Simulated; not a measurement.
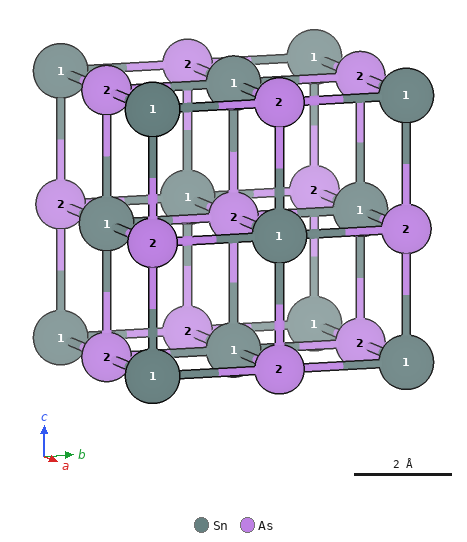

**Figure 1.** The structure (ball-and-stick view of the cell 4 times as large as that of the calculation, set on its symmetry axes, seen slightly off an axis; atoms are numbered from 1 in the order of the input). An atom can appear more than once, as a periodic image. Near neighbours in the periodic cell (some may lie outside the picture): Sn has 6 As at 2.80 Å; As has 6 Sn at 2.80 Å.

SnAs: elastic-constant calculation (part 1 of 2)

System: SnAs (2 atoms in the cell).
Method: DFT LDA, scalar-relativistic, plane waves, PAW, no spin polarisation.

The structure derives from an entry of the Crystallography Open Database. It belongs to a series of runs on one base structure; here: elastic constants, atoms relaxed. Figures and captions count atoms from 1; the log counts them from 0 in places.

**Log**
```
band count auto-derived: 20 (N_el = 29.0; filled up to band 15; 19 by the electrons, moments and atoms)
Engine: dft, aarch64-unknown-linux-gnu
Pseudopotentials: kind: paw
Pseudopotential: Sn, paw, valence charge 14, recommended cutoff 420 eV (normal), Sn.paw
Pseudopotential: As, paw, valence charge 15, recommended cutoff 420 eV (normal), As.paw
Functional definition: SPW92
  exchange = slater_x
  correlation = pw_c
Crystal: 2 atoms, lattice volume = 44.005 Å³
Basis set: ecut = 420 eV, 869 PW (Γ)
Bands: 20, of which v1, the nominal top of the filled ones, is band 15 counted from 1 (14 counted from 0)
Symmetry: 48 space group operations
Space group: Fm-3m (ITA 225), of the structure as read, at distance tolerance 3.5e-5 Å
k-points: 104 of 2744
Non-local potential: Sn, projectors of the file, l = 0: 2, l = 1: 2, l = 2: 2, l = 3: 2
Non-local potential: As, projectors of the file, l = 0: 2, l = 1: 2, l = 2: 3, l = 3: 1
PAW form: soft (Blöchl's): semilocal exchange-correlation on the pseudo side does not see the compensation charge
PAW frozen core: Sn, regenerated for the run's functional, and the local potential with it (the file was generated under x = pbe(κ = 0.804, μ = 0.2195149727645171), c = pbe(β = 0.06672455060314922))
PAW frozen core: As, regenerated for the run's functional, and the local potential with it (the file was generated under x = pbe(κ = 0.804, μ = 0.2195149727645171), c = pbe(β = 0.06672455060314922))
PAW one-centre angular grid: Sn, 590 points (default); XC on 64 Gauss nodes
PAW one-centre angular grid: As, 590 points (default); XC on 64 Gauss nodes
Initial density: superposition of atomic densities (neutral atoms: chi_scale 0, normalization atom), corrected by the library's trained network
Initial wavefunctions: pseudopotential atomic-orbital guess
Functional: x = slater, c = lda
SCF iter   1: F=—  HF=-10653.401331 eV  |F-HF|=—  |Δ(HF+E_count)|=         —  Δρ=6.18e-3  dr2=8.23e-3  ethr=1.77e-3  ⟨swp⟩=5.3  Hψ=9863  notcnv=0
preconditioner: auto → Kerker (q_TF=auto, 2.545 Å⁻¹)  [metal: Δε(μ)=0.141 eV  Ē_g=19.511 eV  σ=0.150 eV  W_gap=0.23  n_scr=14 (ndim 8)  ℏωp=24.4 eV  f_vac=0.000  D(μ)=0.58/eV (n_scr^D=0)]
SCF iter   2: F=—  HF=-10653.397333 eV  |F-HF|=—  |Δ(HF+E_count)|=   4.00e-3  Δρ=3.54e-3  dr2=2.97e-3  ethr=2.84e-5  ⟨swp⟩=1.3  Hψ=3176  notcnv=0
SCF iter   3: F=—  HF=-10653.396394 eV  |F-HF|=—  |Δ(HF+E_count)|=   9.39e-4  Δρ=6.15e-4  dr2=2.28e-4  ethr=1.02e-5  ⟨swp⟩=2.0  Hψ=2590  notcnv=0
SCF iter   4: F=—  HF=-10653.396316 eV  |F-HF|=—  |Δ(HF+E_count)|=   7.80e-5  Δρ=2.39e-4  dr2=2.78e-5  ethr=7.85e-7  ⟨swp⟩=2.0  Hψ=3571  notcnv=0
SCF iter   5: F=—  HF=-10653.396301 eV  |F-HF|=—  |Δ(HF+E_count)|=   1.51e-5  Δρ=4.92e-5  dr2=1.31e-6  ethr=9.60e-8  ⟨swp⟩=2.0  Hψ=3583  notcnv=0
SCF iter   6: F=—  HF=-10653.396300 eV  |F-HF|=—  |Δ(HF+E_count)|=   1.47e-6  Δρ=4.33e-5  dr2=7.25e-7  ethr=4.52e-9  ⟨swp⟩=2.0  Hψ=3596  notcnv=0
SCF iter   7: F=—  HF=-10653.396299 eV  |F-HF|=—  |Δ(HF+E_count)|=   4.56e-7  Δρ=6.65e-6  dr2=2.22e-8  ethr=2.50e-9  ⟨swp⟩=2.0  Hψ=3583  notcnv=0
SCF iter   8: F=—  HF=-10653.396299 eV  |F-HF|=—  |Δ(HF+E_count)|=   3.46e-9  Δρ=1.87e-6  dr2=1.61e-9  ethr=7.66e-11  ⟨swp⟩=1.1  Hψ=2095  notcnv=0
SCF iter   9: F=—  HF=-10653.396299 eV  |F-HF|=—  |Δ(HF+E_count)|=  1.09e-11  Δρ=2.74e-7  dr2=2.82e-11  ethr=5.54e-12  ⟨swp⟩=2.9  Hψ=3687  notcnv=0
SCF iter  10: F=—  HF=-10653.396299 eV  |F-HF|=—  |Δ(HF+E_count)|=  1.46e-11  Δρ=3.75e-8  dr2=5.43e-13  ethr=9.72e-14 (applied; sched 1.00e-12)  ⟨swp⟩=2.0  Hψ=2806  notcnv=0  defer=6
SCF iter  11: F=-10653.396299 eV  HF=-10653.396299 eV  |F-HF|=0.00e0  |Δ(HF+E_count)|=    0.00e0  Δρ=6.26e-9  dr2=1.47e-14  ethr=1.00e-12  ⟨swp⟩=4.4  Hψ=6318  notcnv=0
SCF 1 converged in 11 iterations: F = -10653.396299 eV  dr2 = 1.47e-14
  greatest PAW one-centre occupation: 0.999 electrons in one spin orbital (limit 2), on the As atom at site 1 (counted from 0), in its partial waves of l = 2
Crystal: 2 atoms, lattice volume = 43.565 Å³
Symmetry: 16 space group operations
k-points: 244 of 2744
Initial density: handed on by an earlier stage of this run
Initial wavefunctions: those handed on with the density
iter 1 solved again at ethr=3.71e-7 eV; its pass at ethr=3.10e-3 eV (dr2=1.07e-4 eV) is discarded
SCF iter   1: F=—  HF=-10653.385224 eV  |F-HF|=—  |Δ(HF+E_count)|=         —  Δρ=4.91e-4  dr2=1.13e-4  ethr=3.71e-7  ⟨swp⟩=2.1  Hψ=28859  notcnv=0  defer=5
preconditioner: auto → Kerker (q_TF=auto, 2.549 Å⁻¹)  [metal: Δε(μ)=0.037 eV  Ē_g=19.590 eV  σ=0.150 eV  W_gap=0.06  n_scr=14 (ndim 8)  ℏωp=24.5 eV  f_vac=0.000  D(μ)=0.57/eV (n_scr^D=0)]
SCF iter   2: F=—  HF=-10653.385206 eV  |F-HF|=—  |Δ(HF+E_count)|=   1.78e-5  Δρ=3.17e-4  dr2=4.68e-5  ethr=3.71e-7  ⟨swp⟩=1.0  Hψ=4865  notcnv=0  defer=5
SCF iter   3: F=—  HF=-10653.385197 eV  |F-HF|=—  |Δ(HF+E_count)|=   9.27e-6  Δρ=5.99e-5  dr2=2.07e-6  ethr=1.61e-7  ⟨swp⟩=2.5  Hψ=8422  notcnv=0  defer=5
SCF iter   4: F=—  HF=-10653.385196 eV  |F-HF|=—  |Δ(HF+E_count)|=   7.96e-7  Δρ=2.99e-5  dr2=4.39e-7  ethr=7.13e-9  ⟨swp⟩=2.0  Hψ=8416  notcnv=0  defer=5
SCF iter   5: F=—  HF=-10653.385196 eV  |F-HF|=—  |Δ(HF+E_count)|=   1.09e-8  Δρ=7.11e-6  dr2=3.08e-8  ethr=1.51e-9  ⟨swp⟩=1.8  Hψ=5504  notcnv=0  defer=5
SCF iter   6: F=—  HF=-10653.385196 eV  |F-HF|=—  |Δ(HF+E_count)|=   2.39e-9  Δρ=1.72e-6  dr2=1.09e-9  ethr=1.06e-10  ⟨swp⟩=2.0  Hψ=7180  notcnv=0  defer=5
SCF iter   7: F=—  HF=-10653.385196 eV  |F-HF|=—  |Δ(HF+E_count)|=  6.37e-10  Δρ=4.00e-7  dr2=6.22e-11  ethr=3.77e-12  ⟨swp⟩=2.1  Hψ=8177  notcnv=0  defer=5
SCF iter   8: F=—  HF=-10653.385196 eV  |F-HF|=—  |Δ(HF+E_count)|=  1.09e-11  Δρ=9.90e-8  dr2=2.78e-12  ethr=2.14e-13 (applied; sched 1.00e-12)  ⟨swp⟩=2.0  Hψ=7207  notcnv=0  defer=11
SCF iter   9: F=-10653.385196 eV  HF=-10653.385196 eV  |F-HF|=0.00e0  |Δ(HF+E_count)|=    0.00e0  Δρ=1.38e-8  dr2=9.31e-14  ethr=1.00e-12  ⟨swp⟩=3.0  Hψ=19575  notcnv=0
SCF 2 converged in 9 iterations: F = -10653.385196 eV  dr2 = 9.31e-14
Crystal: 2 atoms, lattice volume = 44.445 Å³
Basis set: ecut = 420 eV, 893 PW (Γ)
iter 1 solved again at ethr=2.24e-9 eV; its pass at ethr=3.10e-3 eV (dr2=6.50e-7 eV) is discarded
SCF iter   1: F=—  HF=-10653.401887 eV  |F-HF|=—  |Δ(HF+E_count)|=         —  Δρ=3.31e-5  dr2=6.98e-7  ethr=2.24e-9  ⟨swp⟩=2.3  Hψ=26060  notcnv=0  defer=2
preconditioner: auto → Kerker (q_TF=auto, 2.541 Å⁻¹)  [metal: Δε(μ)=0.047 eV  Ē_g=19.484 eV  σ=0.150 eV  W_gap=0.08  n_scr=14 (ndim 8)  ℏωp=24.3 eV  f_vac=0.000  D(μ)=0.59/eV (n_scr^D=0)]
SCF iter   2: F=—  HF=-10653.401887 eV  |F-HF|=—  |Δ(HF+E_count)|=   1.48e-7  Δρ=1.89e-5  dr2=2.25e-7  ethr=2.24e-9  ⟨swp⟩=1.0  Hψ=4867  notcnv=0  defer=2
SCF iter   3: F=—  HF=-10653.401887 eV  |F-HF|=—  |Δ(HF+E_count)|=   6.42e-8  Δρ=4.22e-6  dr2=1.20e-8  ethr=7.77e-10  ⟨swp⟩=2.5  Hψ=8105  notcnv=0  defer=2
SCF iter   4: F=—  HF=-10653.401887 eV  |F-HF|=—  |Δ(HF+E_count)|=   9.79e-9  Δρ=1.79e-6  dr2=9.93e-10  ethr=4.13e-11  ⟨swp⟩=2.0  Hψ=8427  notcnv=0  defer=2
SCF iter   5: F=—  HF=-10653.401887 eV  |F-HF|=—  |Δ(HF+E_count)|=  2.67e-10  Δρ=2.82e-7  dr2=3.22e-11  ethr=3.42e-12  ⟨swp⟩=2.2  Hψ=6389  notcnv=0  defer=2
SCF iter   6: F=—  HF=-10653.401887 eV  |F-HF|=—  |Δ(HF+E_count)|=  7.28e-12  Δρ=8.65e-8  dr2=4.03e-12  ethr=1.11e-13 (applied; sched 1.00e-12)  ⟨swp⟩=2.2  Hψ=6922  notcnv=0  defer=7
SCF iter   7: F=—  HF=-10653.401887 eV  |F-HF|=—  |Δ(HF+E_count)|=    0.00e0  Δρ=2.20e-8  dr2=2.71e-13  ethr=1.39e-14 (applied; sched 1.00e-12)  ⟨swp⟩=2.1  Hψ=7453  notcnv=0  defer=13
SCF iter   8: F=-10653.401887 eV  HF=-10653.401887 eV  |F-HF|=1.82e-12  |Δ(HF+E_count)|=  1.82e-12  Δρ=5.84e-9  dr2=1.23e-14  ethr=1.00e-12  ⟨swp⟩=4.0  Hψ=14436  notcnv=0
SCF 3 converged in 8 iterations: F = -10653.401887 eV  dr2 = 1.23e-14
Crystal: 2 atoms, lattice volume = 44.225 Å³
Basis set: ecut = 420 eV, 885 PW (Γ)
SCF iter   1: F=—  HF=-10653.399745 eV  |F-HF|=—  |Δ(HF+E_count)|=         —  Δρ=2.22e-6  dr2=5.77e-11  ethr=1.00e-12  ⟨swp⟩=8.8  Hψ=33021  notcnv=0  defer=5
preconditioner: auto → Kerker (q_TF=auto, 2.543 Å⁻¹)  [metal: Δε(μ)=0.088 eV  Ē_g=19.512 eV  σ=0.150 eV  W_gap=0.14  n_scr=14 (ndim 8)  ℏωp=24.3 eV  f_vac=0.000  D(μ)=0.58/eV (n_scr^D=0)]
SCF iter   2: F=—  HF=-10653.399745 eV  |F-HF|=—  |Δ(HF+E_count)|=   1.24e-9  Δρ=1.13e-6  dr2=1.58e-11  ethr=1.99e-13 (applied; sched 1.00e-12)  ⟨swp⟩=1.0  Hψ=6832  notcnv=0  defer=7
SCF iter   3: F=—  HF=-10653.399745 eV  |F-HF|=—  |Δ(HF+E_count)|=  4.26e-10  Δρ=6.50e-8  dr2=4.36e-13  ethr=5.45e-14 (applied; sched 1.00e-12)  ⟨swp⟩=1.0  Hψ=4962  notcnv=0  defer=17
SCF iter   4: F=-10653.399745 eV  HF=-10653.399745 eV  |F-HF|=0.00e0  |Δ(HF+E_count)|=  1.82e-12  Δρ=2.03e-8  dr2=9.50e-14  ethr=1.00e-12  ⟨swp⟩=4.4  Hψ=16661  notcnv=0
SCF 4 converged in 4 iterations: F = -10653.399745 eV  dr2 = 9.50e-14
Crystal: 2 atoms, lattice volume = 43.785 Å³
SCF iter   1: F=—  HF=-10653.391478 eV  |F-HF|=—  |Δ(HF+E_count)|=         —  Δρ=1.59e-6  dr2=3.13e-11  ethr=1.00e-12  ⟨swp⟩=8.9  Hψ=32335  notcnv=0  defer=1
preconditioner: auto → Kerker (q_TF=auto, 2.547 Å⁻¹)  [metal: Δε(μ)=0.034 eV  Ē_g=19.563 eV  σ=0.150 eV  W_gap=0.06  n_scr=14 (ndim 8)  ℏωp=24.5 eV  f_vac=0.000  D(μ)=0.57/eV (n_scr^D=0)]
SCF iter   2: F=—  HF=-10653.391478 eV  |F-HF|=—  |Δ(HF+E_count)|=  5.38e-10  Δρ=8.10e-7  dr2=9.69e-12  ethr=1.08e-13 (applied; sched 1.00e-12)  ⟨swp⟩=1.0  Hψ=6857  notcnv=0  defer=12
SCF iter   3: F=—  HF=-10653.391478 eV  |F-HF|=—  |Δ(HF+E_count)|=  1.89e-10  Δρ=1.87e-8  dr2=2.06e-13  ethr=3.34e-14 (applied; sched 1.00e-12)  ⟨swp⟩=1.0  Hψ=4886  notcnv=0  defer=19
SCF iter   4: F=-10653.391478 eV  HF=-10653.391478 eV  |F-HF|=3.64e-12  |Δ(HF+E_count)|=  3.64e-12  Δρ=2.13e-8  dr2=7.02e-14  ethr=1.00e-12  ⟨swp⟩=4.1  Hψ=16260  notcnv=0
SCF 5 converged in 4 iterations: F = -10653.391478 eV  dr2 = 7.02e-14
Crystal: 2 atoms, lattice volume = 44.004 Å³
Basis set: ecut = 420 eV, 881 PW (Γ)
Symmetry: 8 space group operations
k-points: 428 of 2744
iter 1 solved again at ethr=8.23e-8 eV; its pass at ethr=3.10e-3 eV (dr2=2.39e-5 eV) is discarded
SCF iter   1: F=—  HF=-10653.395872 eV  |F-HF|=—  |Δ(HF+E_count)|=         —  Δρ=1.84e-4  dr2=1.97e-5  ethr=8.23e-8  ⟨swp⟩=3.1  Hψ=48983  notcnv=0  defer=4
preconditioner: auto → Kerker (q_TF=auto, 2.545 Å⁻¹)  [metal: Δε(μ)=0.047 eV  Ē_g=19.537 eV  σ=0.150 eV  W_gap=0.08  n_scr=14 (ndim 8)  ℏωp=24.4 eV  f_vac=0.000  D(μ)=0.58/eV (n_scr^D=0)]
SCF iter   2: F=—  HF=-10653.395869 eV  |F-HF|=—  |Δ(HF+E_count)|=   3.40e-6  Δρ=1.22e-4  dr2=9.59e-6  ethr=6.81e-8  ⟨swp⟩=1.0  Hψ=8531  notcnv=0  defer=4
SCF iter   3: F=—  HF=-10653.395866 eV  |F-HF|=—  |Δ(HF+E_count)|=   2.67e-6  Δρ=2.01e-5  dr2=1.93e-7  ethr=3.31e-8  ⟨swp⟩=2.0  Hψ=10340  notcnv=0  defer=4
SCF iter   4: F=—  HF=-10653.395866 eV  |F-HF|=—  |Δ(HF+E_count)|=   2.38e-7  Δρ=5.88e-6  dr2=1.27e-8  ethr=6.67e-10  ⟨swp⟩=2.1  Hψ=12498  notcnv=0  defer=4
SCF iter   5: F=—  HF=-10653.395866 eV  |F-HF|=—  |Δ(HF+E_count)|=   4.65e-9  Δρ=1.74e-6  dr2=1.07e-9  ethr=4.38e-11  ⟨swp⟩=2.1  Hψ=13182  notcnv=0  defer=4
SCF iter   6: F=—  HF=-10653.395866 eV  |F-HF|=—  |Δ(HF+E_count)|=  2.76e-10  Δρ=4.80e-7  dr2=7.88e-11  ethr=3.68e-12  ⟨swp⟩=2.0  Hψ=14469  notcnv=0  defer=4
SCF iter   7: F=—  HF=-10653.395866 eV  |F-HF|=—  |Δ(HF+E_count)|=  5.09e-11  Δρ=2.25e-7  dr2=1.53e-11  ethr=2.72e-13 (applied; sched 1.00e-12)  ⟨swp⟩=2.0  Hψ=14816  notcnv=0  defer=11
SCF iter   8: F=—  HF=-10653.395866 eV  |F-HF|=—  |Δ(HF+E_count)|=  3.64e-12  Δρ=7.10e-8  dr2=1.59e-12  ethr=5.29e-14 (applied; sched 1.00e-12)  ⟨swp⟩=2.0  Hψ=14268  notcnv=0  defer=27
SCF iter   9: F=-10653.395866 eV  HF=-10653.395866 eV  |F-HF|=0.00e0  |Δ(HF+E_count)|=    0.00e0  Δρ=1.21e-8  dr2=5.06e-14  ethr=1.00e-12  ⟨swp⟩=3.2  Hψ=32656  notcnv=0
SCF 6 converged in 9 iterations: F = -10653.395866 eV  dr2 = 5.06e-14
iter 1 solved again at ethr=2.40e-10 eV; its pass at ethr=3.10e-3 eV (dr2=6.96e-8 eV) is discarded
```

Cost: the LDA elastic-constant run behind this (2 atoms in its input) took 2.1 min on one thread of Arm Neoverse V1, with a peak memory of 0.58 GiB. Launch command: `dft run input.yaml --threads 1 --pin off --max-ram 3072MiB --backend cpu --events-out ev --progress --plain --runs-dir out`. The host was shared with other jobs. The program was a development build.
